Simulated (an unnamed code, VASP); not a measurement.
**Hf3N2: VASP beside the unnamed code**

One calculation is typed for both programs; each brings its own data sets and cutoff. How far apart do they land?

Main program and level: unnamed code; plane waves, with VASP 6.6.1 beside it; relaxation of cell and atoms at PBEsol.

### Step 1. Set-up

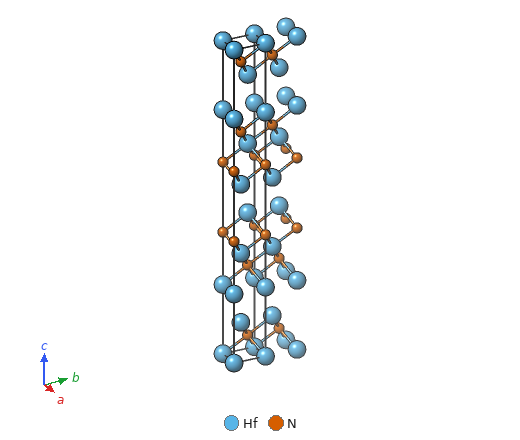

The starting structure, seen slightly off an axis (hafnium blue, nitrogen orange). 1×2×1 cells are drawn. This picture shows the conventional cell, with its axes. Bonds to atoms that aren't drawn are left out. Some periodic images of atoms are drawn too.

### Step 2. VASP: relaxation of cell and atoms, PBEsol

The relaxed volume is the usual yardstick between codes: its relative difference is about their pressure difference at one cell divided by the bulk modulus.

Lines of VASP's logs that name or quote its potential files are left out.

INCAR

```
SYSTEM = Hf3N2
PREC = Accurate
ENCUT = 520
EDIFF = 1E-06
NELM = 120
ISMEAR = 0
SIGMA = 0.05
LREAL = .FALSE.
ALGO = Normal
GGA = PS
NBANDS = 17
LASPH = .TRUE.
LORBIT = 11
LWAVE = .FALSE.
LCHARG = .FALSE.
KPAR = 8
IBRION = 2
NSW = 40
ISIF = 3
EDIFFG = -0.02
POTIM = 0.4
```

POSCAR

```
Hf3N2
1.0
    1.5994260774      0.9234290763      7.7548432223
   -1.5994260774      0.9234290763      7.7548432223
    0.0000000000     -1.8468581527      7.7548432223
Hf N
3 2
Direct
    0.0000000000      0.0000000000      0.0000000000
    0.2205813400      0.2205813400      0.2205813400
    0.7794186600      0.7794186600      0.7794186600
    0.3880844700      0.3880844700      0.3880844700
    0.6119155300      0.6119155300      0.6119155300
```

KPOINTS

```
Automatic mesh
0
Gamma
7 7 7
0 0 0
```

Potentials, in the order of the species: Hf and N (PBE family, release 64).

On the command line:

```bash
$ mpirun -np 8 vasp_std
```

Numbers of over 12 decimals in the logs are rounded to 6 here.

Output:

```text
[banner, memory and clock lines left out]
running    8 mpi-ranks, on    1 nodes
 distrk:  each k-point on    1 cores,    8 groups
 distr:  one band on    1 cores,    1 groups

 POSCAR found type information on POSCAR HfN
 POSCAR found :  2 types and       5 ions
|                                                                             |
|           W    W    AA    RRRRR   N    N  II  N    N   GGGG   !!!           |
|           W    W   A  A   R    R  NN   N  II  NN   N  G    G  !!!           |
|           W    W  A    A  R    R  N N  N  II  N N  N  G       !!!           |
|           W WW W  AAAAAA  RRRRR   N  N N  II  N  N N  G  GGG   !            |
|           WW  WW  A    A  R   R   N   NN  II  N   NN  G    G                |
|           W    W  A    A  R    R  N    N  II  N    N   GGGG   !!!           |
|                                                                             |
|     For optimal performance we recommend to set                             |
|       NCORE = 2 up to number-of-cores-per-socket                            |
|     NCORE specifies how many cores store one orbital (NPAR=cpu/NCORE).      |
|     This setting can greatly improve the performance of VASP for DFT.       |
|     The default, NCORE=1 might be grossly inefficient on modern             |
|     multi-core architectures or massively parallel machines. Do your        |
|     Unfortunately you need to use the default for GW and RPA                |
|     calculations (for HF NCORE is supported but not extensively tested      |
|     yet).                                                                   |
|                                                                             |

|                                                                             |
|               ----> ADVICE to this user running VASP <----                  |
|                                                                             |
|     You enforced a specific xc type in the INCAR file but a different       |
|     [... a line on the potential file left out ...]
|     I HOPE YOU KNOW WHAT YOU ARE DOING!                                     |
|                                                                             |

 LDA part: xc-table for (Slater+PW92), standard interpolation
 POSCAR, INCAR and KPOINTS ok, starting setup
 FFT: planning ... GRIDC
 FFT: planning ... GRID_SOFT
 FFT: planning ... GRID
 WAVECAR not read
 entering main loop
       N       E                     dE             d eps       ncg     rms          rms(c)
DAV:   1     0.656233993842E+02    0.65623E+02   -0.97653E+03  1496   0.112E+03
DAV:   2    -0.552250905415E+02   -0.12085E+03   -0.11801E+03  2083   0.210E+02
DAV:   3    -0.628658328609E+02   -0.76407E+01   -0.75720E+01  2223   0.572E+01
DAV:   4    -0.629587627841E+02   -0.92930E-01   -0.92854E-01  2096   0.642E+00
DAV:   5    -0.629601290930E+02   -0.13663E-02   -0.13657E-02  2237   0.698E-01    0.303E+01
DAV:   6    -0.576219483502E+02    0.53382E+01   -0.29690E+01  2007   0.295E+01    0.166E+01
DAV:   7    -0.571619754590E+02    0.45997E+00   -0.22145E+00  2060   0.896E+00    0.714E+00
DAV:   8    -0.570179399510E+02    0.14404E+00   -0.31358E-01  2191   0.321E+00    0.670E-01
DAV:   9    -0.570092389445E+02    0.87010E-02   -0.44019E-02  2230   0.100E+00    0.397E-01
DAV:  10    -0.570081176931E+02    0.11213E-02   -0.40577E-03  2130   0.320E-01    0.148E-01
DAV:  11    -0.570078850391E+02    0.23265E-03   -0.83017E-04  2246   0.165E-01    0.329E-02
DAV:  12    -0.570078707710E+02    0.14268E-04   -0.75232E-05  2157   0.542E-02    0.139E-02
DAV:  13    -0.570078706907E+02    0.80308E-07   -0.55576E-06  2151   0.136E-02
   1 F= -.57007871E+02 E0= -.57006732E+02  d E =-.570079E+02
[...]
2 F= -.56998326E+02 E0= -.56996979E+02  d E =0.954438E-02
[...]
3 F= -.57024718E+02 E0= -.57023452E+02  d E =-.168470E-01
[...]
4 F= -.57028167E+02 E0= -.57026646E+02  d E =-.344921E-02
 trial-energy change:   -0.003449  1 .order   -0.003454   -0.004672   -0.002235
 step:   1.7056(harm=  1.7056)  dis= 0.01491  next Energy=   -57.029196 (dE=-0.448E-02)
 bond charge predicted
       N       E                     dE             d eps       ncg     rms          rms(c)
DAV:   1    -0.570286912340E+02   -0.52361E-03   -0.45944E-01  1498   0.497E+00    0.330E-01
DAV:   2    -0.570293121277E+02   -0.62089E-03   -0.80924E-03  2263   0.541E-01    0.134E-01
DAV:   3    -0.570292055983E+02    0.10653E-03   -0.23868E-04  2092   0.968E-02    0.641E-02
DAV:   4    -0.570291901062E+02    0.15492E-04   -0.11126E-04  2228   0.678E-02    0.124E-02
DAV:   5    -0.570291900287E+02    0.77530E-07   -0.23222E-05  2123   0.273E-02    0.110E-02
DAV:   6    -0.570291894070E+02    0.62169E-06   -0.11927E-06  1101   0.778E-03
   5 F= -.57029189E+02 E0= -.57027573E+02  d E =-.447173E-02
 curvature:  -0.91 expect dE=-0.258E-04 dE for cont linesearch -0.158E-07
 trial: gam=-0.00261 g(F)=  0.129E-04 g(S)=  0.154E-04 ort =-0.987E-05 (trialstep = 0.105E+01)
 search vector abs. value=  0.284E-04
 reached required accuracy - stopping structural energy minimisation
```

From OUTCAR (step 2):

```text
ion  position               nearest neighbor table
   1  0.000  0.000  0.000-   5 2.24   4 2.24   5 2.24   5 2.24   4 2.24   4 2.24   2 3.21   3 3.21
                             2 3.21   3 3.21   2 3.21   3 3.21
   2  0.221  0.221  0.221-   5 2.29   5 2.29   5 2.29   3 3.12   3 3.12   3 3.12   1 3.21   1 3.21
                             1 3.21
   3  0.779  0.779  0.779-   4 2.29   4 2.29   4 2.29   2 3.12   2 3.12   2 3.12   1 3.21   1 3.21
                             1 3.21
   4  0.388  0.388  0.388-   1 2.24   1 2.24   1 2.24   3 2.29   3 2.29   3 2.29
   5  0.612  0.612  0.612-   1 2.24   1 2.24   1 2.24   2 2.29   2 2.29   2 2.29

  LATTYP: Found a trigonal (rhomboedric) cell.
 ALAT       =     7.9717299527
 COS(alpha) =     0.9194893776

 Subroutine GETGRP returns: Found 12 space group operations
 (whereof 12 operations were pure point group operations)

The static configuration has the point symmetry D_3d.

 Found     44 irreducible k-points:

   k-points           NKPTS =     44   k-points in BZ     NKDIM =     44   number of bands    NBANDS=     17

   dimension x,y,z NGX =    60 NGY =   60 NGZ =   60
   dimension x,y,z NGXF=   120 NGYF=  120 NGZF=  120

   ENCUT  =  520.0 eV  38.22 Ry    6.18 a.u.  14.82 14.82 14.82*2*pi/ulx,y,z

   NELECT =      22.0000    total number of electrons

 k-points in reciprocal lattice and weights: Automatic mesh
   0.00000000  0.00000000  0.00000000       0.003
   0.14285714 -0.00000000  0.00000000       0.017
   0.28571429  0.00000000 -0.00000000       0.017
   0.42857143  0.00000000  0.00000000       0.017
   0.14285714  0.14285714 -0.00000000       0.017
   0.28571429  0.14285714  0.00000000       0.035
   0.42857143  0.14285714  0.00000000       0.035
  -0.42857143  0.14285714 -0.00000000       0.035
  -0.28571429  0.14285714  0.00000000       0.035
[...]
0.42857143  0.42857143  0.42857143       0.006
  -0.42857143  0.42857143  0.42857143       0.017

 average (electrostatic) potential at core
       1 -34.1817       2 -33.4117       3 -33.4117       4 -62.5518       5 -62.5518

 E-fermi :   7.0481

 k-point     1 :       0.0000    0.0000    0.0000
  band No.  band energies     occupation
    ...
      5       1.6352      2.00000
      6       1.7919      2.00000
      7       3.3276      2.00000
      8       3.3276      2.00000
      9       4.0288      2.00000
     10       7.4310      0.00000
     11       7.5410      0.00000
     12       7.7710      0.00000
     13       7.7710      0.00000
     14       8.9396      0.00000
    ...

 k-point     2 :       0.1429   -0.0000    0.0000
  band No.  band energies     occupation
    ...
      6       1.9758      2.00000
      7       2.4602      2.00000
      8       3.0988      2.00000
      9       4.6569      2.00000
     10       6.0452      2.00000
     11       7.2294      0.00000
     12       8.2139      0.00000
     13       8.3332      0.00000
     14       8.9717      0.00000
     15       9.0236      0.00000
    ...

 k-point     3 :       0.2857    0.0000   -0.0000
  band No.  band energies     occupation
    ...
      7       2.4055      2.00000
      8       2.8641      2.00000
      9       4.8885      2.00000
     10       5.2846      2.00000
     11       6.6578      2.00000
     12       7.9374      0.00000
     13       9.3658      0.00000
     14       9.5953      0.00000
     15       9.7115      0.00000
     16      10.0919      0.00000
    ...

  Total        0.0304087      0.0304087     -0.0122239      0.0000000      0.0000000      0.0000000
  in kB        0.7200549      0.7200549     -0.2894523      0.0000000      0.0000000      0.0000000
  external PRESSURE =       0.3835525 kB  Pullay stress =       0.0000000 kB

  energy-cutoff  :      520.00
  volume of cell :       67.66
      direct lattice vectors                 reciprocal lattice vectors
     1.593471997  0.919991487  7.692427479     0.313780224  0.181161097  0.043332659
    -1.593471997  0.919991487  7.692427479    -0.313780224  0.181161097  0.043332659
     0.000000000 -1.839982973  7.692427479     0.000000000 -0.362322193  0.043332659

 POSITION                                       TOTAL-FORCE (eV/Angst)
 -----------------------------------------------------------------------------------
      0.00000      0.00000      0.00000         0.000000     -0.000000      0.000000
      0.00000     -0.00000      5.10351         0.000000      0.000000     -0.012681
      0.00000     -0.00000     17.97377         0.000000     -0.000000      0.012681
      0.00000     -0.00000      8.97454         0.000000     -0.000000      0.002580
      0.00000     -0.00000     14.10275         0.000000      0.000000     -0.002580
 -----------------------------------------------------------------------------------
    total drift:                                0.000000     -0.000000      0.000000

  FREE ENERGIE OF THE ION-ELECTRON SYSTEM (eV)
  ---------------------------------------------------
  free  energy   TOTEN  =       -57.0291894070 eV

  energy  without entropy=      -57.0259565087  energy(sigma->0) =      -57.02757296

 reached required accuracy - stopping structural energy minimisation

 total charge
# of ion       s       p       d       tot
------------------------------------------
    1        0.472   0.763   2.468   3.703
    2        0.516   0.688   2.195   3.400
    3        0.516   0.688   2.195   3.400
    4        1.235   2.485   0.000   3.719
    5        1.235   2.485   0.000   3.719
--------------------------------------------------
tot          3.973   7.109   6.859  17.940

[... 3 further parts left out ...]
```

CONTCAR:

```
Hf3N2
   1.00000000000000
     1.5934719973380436    0.9199914865738741    7.6924274791570957
    -1.5934719973380436    0.9199914865738741    7.6924274791570957
     0.0000000000000000   -1.8399829732465678    7.6924274791569998
  Hf              N
     3     2
Direct
     0.0000000000000000    0.0000000000000000    0.0000000000000000
     0.2211487123357204    0.2211487123357204    0.2211487123357202
     0.7788512876642797    0.7788512876642797    0.7788512876642798
     0.3888905097795410    0.3888905097795410    0.3888905097795409
     0.6111094902204589    0.6111094902204589    0.6111094902204590
```

(Continued in part 2 of 2.)

[Lines on the potential files, build, host, timing and source positions are cut from VASP's logs without a mark.]

[Logs are printed without paths, hosts, clocks, repeated set-up lines and the standing remarks that a program may print on its own settings, such as how far it seeks lower states.]

[Hosts, paths, dates, database ids (printed as entryN), source tags and the programs' standing remarks are cut or masked in the printed files.]
